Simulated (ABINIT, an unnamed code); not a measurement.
# NaHO (R3m): G0W0 with ABINIT, start to end, part 2 of 3

Aim: the G0W0 gap of NaHO (R3m) on LDA, step by step.

ABINIT 10.8.3.22 (patched build); LDA and many-body steps on it, plane waves. Known limits of the many-body steps: not at the basis limit; coarse k mesh.

So far. Step 2 (Ground state): The gap is direct, at Γ.

### Step 3. Bands along the symmetry lines

Level of this step: DFT, LDA, plane waves, norm-conserving pseudopotentials (ABINIT).

Levels along a band path, at the cheap level, show where the edges lie and whether the meshes to come will hold them.

run.abi

```
acell 3*1.0 Angstrom
rprim 
  1.905653384186 1.100229494321 2.540512334809
  -1.905653384186 1.100229494321 2.540512334809
  -0.000000000000 -2.200458988704 2.540512334782
ntypat 3
znucl 11 1 8
natom 3
typat 1 2 3
xred 
  0.014030000000 0.014030000000 0.014030000000
  0.613306000000 0.613306000000 0.613306000000
  0.485869000000 0.485869000000 0.485869000000
pp_dirpath "pseudos"
pseudos "Na.upf, H.upf, O.upf"
ecut 38
iscf -2
irdden 1
kptopt 0
nkpt 59
kpt 
  0.00000000 0.00000000 0.00000000
  0.06250000 0.06250000 0.06250000
  0.12500000 0.12500000 0.12500000
  0.18750000 0.18750000 0.18750000
  0.25000000 0.25000000 0.25000000
  0.31250000 0.31250000 0.31250000
  0.37500000 0.37500000 0.37500000
  0.43750000 0.43750000 0.43750000
  0.50000000 0.50000000 0.50000000
  0.52603725 0.47396275 0.50000000
  0.55207450 0.44792550 0.50000000
  0.57811176 0.42188824 0.50000000
  0.60414901 0.39585099 0.50000000
  0.63018626 0.36981374 0.50000000
  0.65622351 0.34377649 0.50000000
  0.68226077 0.31773923 0.50000000
  0.70829802 0.29170198 0.50000000
  0.50000000 -0.29170198 0.29170198
  0.50000000 -0.25523923 0.25523923
  0.50000000 -0.21877649 0.21877649
  0.50000000 -0.18231374 0.18231374
  0.50000000 -0.14585099 0.14585099
  0.50000000 -0.10938824 0.10938824
  0.50000000 -0.07292550 0.07292550
  0.50000000 -0.03646275 0.03646275
  0.50000000 0.00000000 0.00000000
  0.43750000 0.00000000 0.00000000
  0.37500000 0.00000000 0.00000000
  0.31250000 0.00000000 0.00000000
  0.25000000 0.00000000 0.00000000
  0.18750000 0.00000000 0.00000000
  0.12500000 0.00000000 0.00000000
  0.06250000 0.00000000 0.00000000
  0.00000000 0.00000000 0.00000000
  0.04948137 -0.04948137 0.00000000
  0.09896275 -0.09896275 0.00000000
  0.14844412 -0.14844412 0.00000000
  0.19792550 -0.19792550 0.00000000
  0.24740687 -0.24740687 0.00000000
  0.29688824 -0.29688824 0.00000000
  0.34636962 -0.34636962 0.00000000
  0.39585099 -0.39585099 -0.00000000
  0.60414901 0.00000000 0.39585099
  0.59113038 0.00000000 0.40886962
  0.57811176 0.00000000 0.42188824
  0.56509313 0.00000000 0.43490687
  0.55207450 0.00000000 0.44792550
  0.53905588 0.00000000 0.46094412
  0.52603725 0.00000000 0.47396275
  0.51301863 0.00000000 0.48698137
  0.50000000 0.00000000 0.50000000
  0.43750000 0.00000000 0.43750000
  0.37500000 0.00000000 0.37500000
  0.31250000 0.00000000 0.31250000
  0.25000000 0.00000000 0.25000000
  0.18750000 0.00000000 0.18750000
  0.12500000 0.00000000 0.12500000
  0.06250000 0.00000000 0.06250000
  0.00000000 0.00000000 0.00000000
istwfk *1
nband 15
nbdbuf 2
tolwfr 1e-08
nstep 40
prtwf 0
prtvol 0
indata_prefix "in"
outdata_prefix "out"
tmpdata_prefix "tmp"
```

Started as:

```
$ abinit run.abi > log
```

Numbers of over 12 decimals in the logs are rounded to 6 here.

The log of the run:

```text
.Version 10.8.3.22 of ABINIT. v10.8.2 released Aug 2026.

 Symmetries : space group R3 m (#160); Bravais hR (rhombohedral)
[... echo of the input left out ...]
== DATASET  1 ==================================================================
-   mpi_nproc: 1, omp_nthreads: -1 (-1 if OMP is not activated)

--- !DatasetInfo
iteration_state: {dtset: 1, }
dimensions: {natom: 3, nkpt: 59, mband: 15, nsppol: 1, nspinor: 1, nspden: 1, mpw: 2432, }
cutoff_energies: {ecut:  38.0, pawecutdg:  -1.0, }
electrons: {nelect:   1.60000000E+01, charge:   0.00000000E+00, occopt:   1.00000000E+00, tsmear:   1.00000000E-02, }

 Real(R)+Recip(G) space primitive vectors, cartesian coordinates (Bohr,Bohr^-1):
 R(1)=  3.6011630  2.0791324  4.8008725  G(1)=  0.1388440  0.0801616  0.0694318
 R(2)= -3.6011630  2.0791324  4.8008725  G(2)= -0.1388440  0.0801616  0.0694318
 R(3)=  0.0000000 -4.1582648  4.8008725  G(3)=  0.0000000 -0.1603233  0.0694318
 Unit cell volume ucvol=  2.1567329E+02 bohr^3
 Angles (23,13,12)=  6.90815328E+01  6.90815328E+01  6.90815328E+01 degrees

 getcut: wavevector=  0.0000  0.0000  0.0000  ngfft=  36  36  36
         ecut(hartree)=     38.000   => boxcut(ratio)=   2.04363

--- Pseudopotential description ------------------------------------------------
- Na Generated using ONCVPSP code by D. R. Hamann
- 11.00000   9.00000  180309                  znucl, zion, pspdat
12 -1012 1 -1 1968                            pspcod,pspxc,lmax,lloc,mmax
     nproj     2     2     0
  pspatm : epsatm=    9.37365322
         --- l  ekb(1:nproj) -->
             0    2.664741   -0.674314
             1   -6.796556   -2.419774
 pspatm: atomic psp has been read  and splines computed

- H Generated using ONCVPSP code by D. R. Hamann
-  1.00000   1.00000  180309                  znucl, zion, pspdat
12 -1012 1 -1 1180                            pspcod,pspxc,lmax,lloc,mmax
     nproj     2     1     0
  pspatm : epsatm=    0.35439867
         --- l  ekb(1:nproj) -->
             0   -1.665338   -0.519510
             1   -0.275071
 pspatm: atomic psp has been read  and splines computed

- O Generated using ONCVPSP code by D. R. Hamann
-  8.00000   6.00000  201201                  znucl, zion, pspdat
12 -1012 2 -1 926                             pspcod,pspxc,lmax,lloc,mmax
     nproj     2     2     1
  pspatm : epsatm=    6.27558587
         --- l  ekb(1:nproj) -->
[...]
2   -1.033686
 pspatm: atomic psp has been read  and splines computed

--------------------------------------------------------------------------------

================================================================================
 prteigrs : about to open file out_EIG
 Non-SCF case, kpt    1 (  0.00000  0.00000  0.00000), residuals and eigenvalues=
  3.09E-09  4.49E-09  6.53E-09  1.60E-09  7.65E-09  6.53E-09  2.83E-09  5.31E-09
[...]
6.99E-09  2.74E-09  1.19E-09  3.90E-09  2.72E-09  3.04E-09  2.00E-08
[...]
Non-SCF case, kpt   58 (  0.06250  0.00000  0.06250), residuals and eigenvalues=
[...]
Non-SCF case, kpt   59 (  0.00000  0.00000  0.00000), residuals and eigenvalues=
[...]
-1.8105E+00 -7.9962E-01 -7.9962E-01 -7.9887E-01 -6.4460E-01 -1.4598E-01
 -2.5807E-02 -2.5807E-02  8.7194E-02  4.4655E-01  4.4655E-01  4.5892E-01
[...]
--- !ResultsGS
iteration_state: {dtset: 1, }
comment   : Summary of ground state results
lattice_vectors:
- [  3.6011630,   2.0791324,   4.8008725, ]
- [ -3.6011630,   2.0791324,   4.8008725, ]
- [ -0.0000000,  -4.1582648,   4.8008725, ]
lattice_lengths: [   6.35134,    6.35134,    6.35134, ]
lattice_angles: [ 69.082,  69.082,  69.082, ] # degrees, (23, 13, 12)
lattice_volume:   2.1567329E+02
convergence: {deltae:  0.000E+00, res2:  0.000E+00, residm:  9.995E-09, diffor:  0.000E+00, }
etotal    :  -6.27573948E+01
entropy   :   0.00000000E+00
fermie    :  -2.58065891E-02
cartesian_stress_tensor: null
pressure_GPa: null
xred      :
- [  1.4030E-02,   1.4030E-02,   1.4030E-02, Na]
- [  6.1331E-01,   6.1331E-01,   6.1331E-01,  H]
- [  4.8587E-01,   4.8587E-01,   4.8587E-01,  O]
cartesian_forces: null
force_length_stats: {min: null, max: null, mean: null, }

 Integrated electronic density in atomic spheres:
 ------------------------------------------------
 Atom  Sphere_radius  Integrated_density
[...]
================================================================================

 ----iterations are completed or convergence reached----

 Mean square residual over all n,k,spin=   40.089E-10; max=  99.948E-10
 reduced coordinates (array xred) for    3 atoms
[...]
0.613306000000      0.613306000000      0.613306000000
       0.485869000000      0.485869000000      0.485869000000

 cartesian coordinates (angstrom) at end:
    1     -0.000000    -8.7e-13     0.106930
    2     -0.000000    -3.803e-11     4.674334
    3      0.000000    -3.012e-11     3.703069
 length scales=  1.889726125908  1.889726125908  1.889726125908 bohr
              =  1.000000000000  1.000000000000  1.000000000000 angstroms
 prteigrs : about to open file out_EIG
 Eigenvalues (hartree) for nkpt=  59  k points:
 kpt#   1, nband= 15, wtk=  1.00000, kpt=  0.0000  0.0000  0.0000 (reduced coord)
[...]
kpt#   2, nband= 15, wtk=  1.00000, kpt=  0.0625  0.0625  0.0625 (reduced coord)
[...]
kpt#   3, nband= 15, wtk=  1.00000, kpt=  0.1250  0.1250  0.1250 (reduced coord)
[...]
kpt#  58, nband= 15, wtk=  1.00000, kpt=  0.0625  0.0000  0.0625 (reduced coord)
  -1.81050   -0.79974   -0.79967   -0.79896   -0.64390   -0.14807   -0.02891   -0.02704
   0.09484    0.42754    0.44791    0.46854    0.59884    0.62853    0.64019
 kpt#  59, nband= 15, wtk=  1.00000, kpt=  0.0000  0.0000  0.0000 (reduced coord)
  -1.81051   -0.79962   -0.79962   -0.79887   -0.64460   -0.14598   -0.02581   -0.02581
   0.08719    0.44655    0.44655    0.45892    0.59542    0.63627    0.63627

== END DATASET(S) ==============================================================
================================================================================

 -outvars: echo values of variables after computation  --------
            nband          15
             nkpt          59
          spgroup         160
 [... the other variables as echoed above ...]

 Calculation completed.
```

This step gave:

```
gap                        : 3.075 eV
k of the valence top       : 0, 0, 0
k of the conduction bottom : 0, 0, 0
least direct gap           : 3.075 eV
```

The gap is 3.075 eV, as in the run before at this level.

Electronic bands along the path, in eV, zero at the top of the highest filled band; v1 is the highest filled band, c1 the lowest empty one:

```
     point      v4     v3     v2     v1    c1     c2     c3     c4
         Γ  -16.84  -3.27   0.00   0.00  3.07  12.85  12.85  13.19
         T  -16.31  -5.07  -0.53  -0.53  7.00   9.61  12.93  12.93
        H2  -16.40  -4.54  -0.91  -0.77  8.13   9.94  10.30  12.34
jump to H0  -16.40  -4.54  -0.91  -0.77  8.13   9.94  10.30  12.34
         L  -16.50  -4.06  -1.34  -0.10  6.18   8.92  13.59  14.61
         Γ  -16.84  -3.27   0.00   0.00  3.07  12.85  12.85  13.19
        S0  -16.46  -4.32  -1.04  -0.62  7.75   9.44   9.99  13.67
jump to S2  -16.46  -4.32  -1.04  -0.62  7.75   9.44   9.99  13.67
         F  -16.46  -4.44  -0.77  -0.68  7.90   8.79  10.01  13.63
         Γ  -16.84  -3.27   0.00   0.00  3.07  12.85  12.85  13.19
```

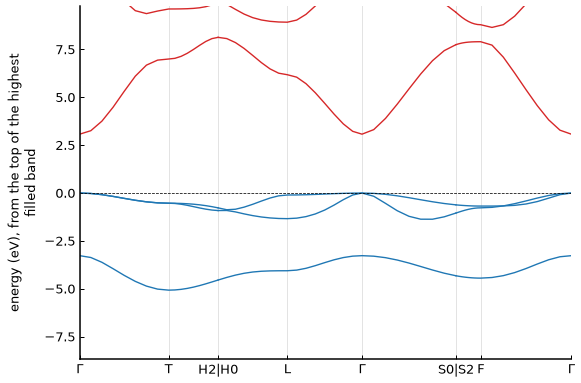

Electronic bands along the path; lines of filled and empty bands in two colours.

### Step 4. Empty states on the mesh, 4×4×4 mesh, 63 bands

The sums over transitions need many empty states on a uniform mesh; this step solves for them.

run.abi

```
acell 3*1.0 Angstrom
rprim 
  1.905653384186 1.100229494321 2.540512334809
  -1.905653384186 1.100229494321 2.540512334809
  -0.000000000000 -2.200458988704 2.540512334782
ntypat 3
znucl 11 1 8
natom 3
typat 1 2 3
xred 
  0.014030000000 0.014030000000 0.014030000000
  0.613306000000 0.613306000000 0.613306000000
  0.485869000000 0.485869000000 0.485869000000
pp_dirpath "pseudos"
pseudos "Na.upf, H.upf, O.upf"
ecut 38
ngkpt 4 4 4
nshiftk 1
shiftk 0 0 0
kptopt 1
chksymbreak 0
iscf -2
irdden 1
istwfk *1
nband 63
nbdbuf 4
tolwfr 1e-09
nstep 60
prtvol 0
indata_prefix "in"
outdata_prefix "out"
tmpdata_prefix "tmp"
```

Started as:

```
$ abinit run.abi > log
```

The log of the run:

```text
.Version 10.8.3.22 of ABINIT. v10.8.2 released Aug 2026.

 Symmetries : space group R3 m (#160); Bravais hR (rhombohedral)
[... echo of the input left out ...]
== DATASET  1 ==================================================================
-   mpi_nproc: 1, omp_nthreads: -1 (-1 if OMP is not activated)

--- !DatasetInfo
iteration_state: {dtset: 1, }
dimensions: {natom: 3, nkpt: 13, mband: 63, nsppol: 1, nspinor: 1, nspden: 1, mpw: 2428, }
cutoff_energies: {ecut:  38.0, pawecutdg:  -1.0, }
electrons: {nelect:   1.60000000E+01, charge:   0.00000000E+00, occopt:   1.00000000E+00, tsmear:   1.00000000E-02, }

 Real(R)+Recip(G) space primitive vectors, cartesian coordinates (Bohr,Bohr^-1):
 R(1)=  3.6011630  2.0791324  4.8008725  G(1)=  0.1388440  0.0801616  0.0694318
 R(2)= -3.6011630  2.0791324  4.8008725  G(2)= -0.1388440  0.0801616  0.0694318
 R(3)=  0.0000000 -4.1582648  4.8008725  G(3)=  0.0000000 -0.1603233  0.0694318
 Unit cell volume ucvol=  2.1567329E+02 bohr^3
 Angles (23,13,12)=  6.90815328E+01  6.90815328E+01  6.90815328E+01 degrees

 getcut: wavevector=  0.0000  0.0000  0.0000  ngfft=  36  36  36
         ecut(hartree)=     38.000   => boxcut(ratio)=   2.04363

--- Pseudopotential description ------------------------------------------------
- Na Generated using ONCVPSP code by D. R. Hamann
- 11.00000   9.00000  180309                  znucl, zion, pspdat
12 -1012 1 -1 1968                            pspcod,pspxc,lmax,lloc,mmax
     nproj     2     2     0
  pspatm : epsatm=    9.37365322
         --- l  ekb(1:nproj) -->
             0    2.664741   -0.674314
             1   -6.796556   -2.419774
 pspatm: atomic psp has been read  and splines computed

- H Generated using ONCVPSP code by D. R. Hamann
-  1.00000   1.00000  180309                  znucl, zion, pspdat
12 -1012 1 -1 1180                            pspcod,pspxc,lmax,lloc,mmax
     nproj     2     1     0
  pspatm : epsatm=    0.35439867
         --- l  ekb(1:nproj) -->
             0   -1.665338   -0.519510
             1   -0.275071
 pspatm: atomic psp has been read  and splines computed

- O Generated using ONCVPSP code by D. R. Hamann
-  8.00000   6.00000  201201                  znucl, zion, pspdat
12 -1012 2 -1 926                             pspcod,pspxc,lmax,lloc,mmax
     nproj     2     2     1
  pspatm : epsatm=    6.27558587
         --- l  ekb(1:nproj) -->
[...]
2   -1.033686
 pspatm: atomic psp has been read  and splines computed

--------------------------------------------------------------------------------

================================================================================
 prteigrs : about to open file out_EIG
 Non-SCF case, kpt    1 (  0.00000  0.00000  0.00000), residuals and eigenvalues=
  1.94E-10  6.42E-11  1.15E-10  1.57E-10  4.62E-11  1.64E-10  5.56E-11  1.81E-10
  3.75E-10  9.07E-11  4.87E-10  4.54E-10  1.98E-10  2.66E-10  7.98E-10  5.95E-11
  5.02E-10  8.38E-10  2.28E-10  5.96E-10  3.59E-10  5.88E-11  6.93E-11  2.51E-10
[...]
9.67E-10  2.35E-10  9.25E-10  3.88E-10  3.00E-10  6.23E-10  4.28E-08
 -1.8105E+00 -7.9962E-01 -7.9962E-01 -7.9887E-01 -6.4460E-01 -1.4598E-01
 -2.5807E-02 -2.5807E-02  8.7194E-02  4.4655E-01  4.4655E-01  4.5892E-01
  5.9542E-01  6.3627E-01  6.3627E-01  7.0792E-01  7.0792E-01  8.2733E-01
[...]
2.1720E+00  2.2067E+00  2.2249E+00  2.2878E+00  2.3159E+00  2.3717E+00
  2.3717E+00  2.5484E+00  2.6163E+00  2.6163E+00  2.6779E+00  2.6779E+00
[...]
prteigrs : prtvol=0 or 1, do not print more k-points.

--- !ResultsGS
iteration_state: {dtset: 1, }
comment   : Summary of ground state results
lattice_vectors:
- [  3.6011630,   2.0791324,   4.8008725, ]
- [ -3.6011630,   2.0791324,   4.8008725, ]
- [ -0.0000000,  -4.1582648,   4.8008725, ]
lattice_lengths: [   6.35134,    6.35134,    6.35134, ]
lattice_angles: [ 69.082,  69.082,  69.082, ] # degrees, (23, 13, 12)
lattice_volume:   2.1567329E+02
convergence: {deltae:  0.000E+00, res2:  0.000E+00, residm:  9.986E-10, diffor:  0.000E+00, }
etotal    :  -6.27573948E+01
entropy   :   0.00000000E+00
fermie    :  -2.58065891E-02
cartesian_stress_tensor: null
pressure_GPa: null
xred      :
- [  1.4030E-02,   1.4030E-02,   1.4030E-02, Na]
- [  6.1331E-01,   6.1331E-01,   6.1331E-01,  H]
- [  4.8587E-01,   4.8587E-01,   4.8587E-01,  O]
cartesian_forces: null
force_length_stats: {min: null, max: null, mean: null, }

 Integrated electronic density in atomic spheres:
 ------------------------------------------------
 Atom  Sphere_radius  Integrated_density
[...]
================================================================================

 ----iterations are completed or convergence reached----

 Mean square residual over all n,k,spin=   35.129E-11; max=  99.862E-11
 reduced coordinates (array xred) for    3 atoms
[...]
0.613306000000      0.613306000000      0.613306000000
       0.485869000000      0.485869000000      0.485869000000

 cartesian coordinates (angstrom) at end:
    1     -0.000000    -8.7e-13     0.106930
    2     -0.000000    -3.803e-11     4.674334
    3      0.000000    -3.012e-11     3.703069
 length scales=  1.889726125908  1.889726125908  1.889726125908 bohr
              =  1.000000000000  1.000000000000  1.000000000000 angstroms
 prteigrs : about to open file out_EIG
 Eigenvalues (hartree) for nkpt=  13  k points:
 kpt#   1, nband= 63, wtk=  0.01563, kpt=  0.0000  0.0000  0.0000 (reduced coord)
[...]
2.02891    2.06750    2.12065    2.12491    2.12491    2.15888    2.15888    2.17199
   2.17199    2.20666    2.22491    2.28781    2.31586    2.37171    2.37171    2.54843
   2.61626    2.61626    2.67791    2.67791    2.71611    2.71611    2.78936
 prteigrs : prtvol=0 or 1, do not print more k-points.

== END DATASET(S) ==============================================================
================================================================================

 -outvars: echo values of variables after computation  --------
            nband          63
             nkpt          13
          spgroup         160
 [... the other variables as echoed above ...]

 Calculation completed.
```

Numbers from this step:

```
gap                                                           : 3.075 eV
k of the valence top                                          : 0, 0, 0
k of the conduction bottom                                    : 0, 0, 0
least direct gap                                              : 3.075 eV
k points computed                                             : 13
lowest point of the top converged band, above the valence top : 72.7023 eV
```

On this mesh the gap is 3.075 eV.

### Step 5. Screening, 4×4×4 mesh, 59 bands, screening to 176.9 eV

The RPA dielectric matrix is built and inverted for each q.

This step: RPA screening on LDA, plane waves, norm-conserving pseudopotentials.

run.abi: that of step 4 with these lines changed.

```diff
@@ -21,10 +21,11 @@
 chksymbreak 0
-iscf -2
-irdden 1
 istwfk *1
-nband 63
-nbdbuf 4
-tolwfr 1e-09
-nstep 60
-prtvol 0
+occopt 1
+irdwfk 1
+optdriver 3
+nband 59
+ecuteps 6.5
+inclvkb 2
+awtr 1
+symchi 1
 indata_prefix "in"
```

Started as:

```
$ abinit run.abi > log
```

The log of the run:

```text
.Version 10.8.3.22 of ABINIT. v10.8.2 released Aug 2026.

 Symmetries : space group R3 m (#160); Bravais hR (rhombohedral)
[... echo of the input left out ...]
== DATASET  1 ==================================================================
-   mpi_nproc: 1, omp_nthreads: -1 (-1 if OMP is not activated)

--- !DatasetInfo
iteration_state: {dtset: 1, }
dimensions: {natom: 3, nkpt: 13, mband: 59, nsppol: 1, nspinor: 1, nspden: 1, mpw: 2428, }
cutoff_energies: {ecut:  38.0, pawecutdg:  -1.0, }
electrons: {nelect:   1.60000000E+01, charge:   0.00000000E+00, occopt:   1.00000000E+00, tsmear:   1.00000000E-02, }

 SCREENING: Calculation of the susceptibility and dielectric matrices

 Based on a program developped by R.W. Godby, V. Olevano, G. Onida, and L. Reining.
 Incorporated in ABINIT by V. Olevano, G.-M. Rignanese, and M. Torrent.
.Using double precision arithmetic ; gwpc =  8

[... cell and pseudopotentials left out ...]
--------------------------------------------------------------------------------

 ==== K-mesh for the wavefunctions ====
 Number of points in the irreducible wedge :    13
[... list of points left out ...]
 Together with  6 symmetry operations and time-reversal symmetry
 yields    64 points in the full Brillouin Zone.

 ==== Q-mesh for the screening function ====
 Number of points in the irreducible wedge :    13
[... list of points left out ...]
 Together with  6 symmetry operations and time-reversal symmetry
 yields    64 points in the full Brillouin Zone.

 setmesh: FFT mesh size selected  =    25x   25x   25
          total number of points  =        15625

 vcoul_init : cutoff-mode = AUXILIARY_FUNCTION
 q-points for optical limit:   1
     1)      0.000010    0.000020    0.000030

- screening: taking advantage of time-reversal symmetry
- Maximum band index for partially occupied states nbvw = 8
- Remaining bands to be divided among processors   nbcw = 51
- Number of bands treated by each node ~51

 Number of electrons calculated from density =   16.0000; Expected =   16.0000
 average of density, n =  0.074186
 r_s =    1.4764
 omega_plasma =   26.2735 [eV]

 calculating chi0 at frequencies [eV] :
  1    0.000000E+00    0.000000E+00
  2    0.000000E+00    2.627347E+01

--------------------------------------------------------------------------------
  q-point number  1        q = ( 0.000000, 0.000000, 0.000000) [r.l.u.]
--------------------------------------------------------------------------------
[... chi0 elements left out ...]
 For q-point:  0.000010 0.000020 0.000030
  dielectric constant =   2.3729
  dielectric constant without local fields =   2.6074

  Average fulfillment of the sum rule on Im[epsilon] for q-point    1 :     49.16  [%]
[... wings left out ...]
  q-point number  2        q = ( 0.250000, 0.000000, 0.000000) [r.l.u.]
--------------------------------------------------------------------------------
[... chi0 elements left out ...]
  Average fulfillment of the sum rule on Im[epsilon] for q-point    2 :     63.41  [%]

 [... 11 further q-points ...]
```

Numbers from this step:

| Item | Value |
| --- | --- |
| ε∞ with local fields, on this mesh, along the program's q direction | 2.373 |
| the same without local fields | 2.607 |
| plasma frequency | 26.27 eV |
| plane waves in the screening matrix | 161 |

Local fields lower ε∞ by 9 %. On a Γ-centred mesh this coarse the value itself is usually too large, while a short band sum pulls it down.

(Part 2 of 3 ends here.)

[Paths, hosts, dates, memory and timing lines, banners, echoed tables and standing remarks are left out of the program output.]

[Logs are printed without paths, hosts, clocks, repeated set-up lines and the standing remarks that a program may print on its own settings, such as how far it seeks lower states.]

[Runs of the session that timed out or met a known fault of the program may be left out.]

[Hosts, paths, dates, database ids (printed as entryN), source tags and the programs' standing remarks are cut or masked in the printed files.]

[G0W0 gaps are taken among the corrected bands and points alone; a level outside them can change the order at an edge.]

[Where the unnamed code stands beside ABINIT at settings called matched, ABINIT's density can come from a denser mesh and the files from another edition; pairs whose starting gaps differed by over 0.03 eV were left out, so agreement reads better than it is.]
